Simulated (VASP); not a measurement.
# The band structure of Re

Rhenium (Re), hexagonal, space group P6₃/mmc (No. 194); a = 2.750 Å and c = 4.443 Å. The bands below were computed with PBEsol in VASP (11 × 11 × 6 k-points). Zero is the Fermi level.

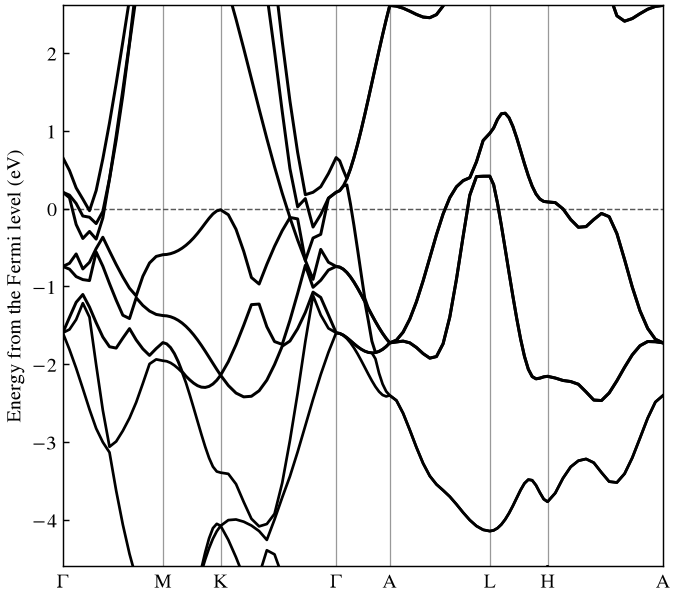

Six bands cross the Fermi level on these lines, so there is no gap. The lowest of them runs from −2.47 eV between H and A (about 47 % of the way from H) to 0.42 eV at L. Another, higher up, runs from −1.72 eV at A to 1.23 eV between L and H (about 27 % of the way from L). No spin–orbit coupling is included, which for Re changes the bands noticeably.

Measured cost: 15 s on 2 MPI ranks of Intel Xeon 6975P-C (Granite Rapids), shared host (VASP, SCF and bands, PBEsol, Re, 2 atoms, k-mesh 11×11×6, cutoff 400 eV).
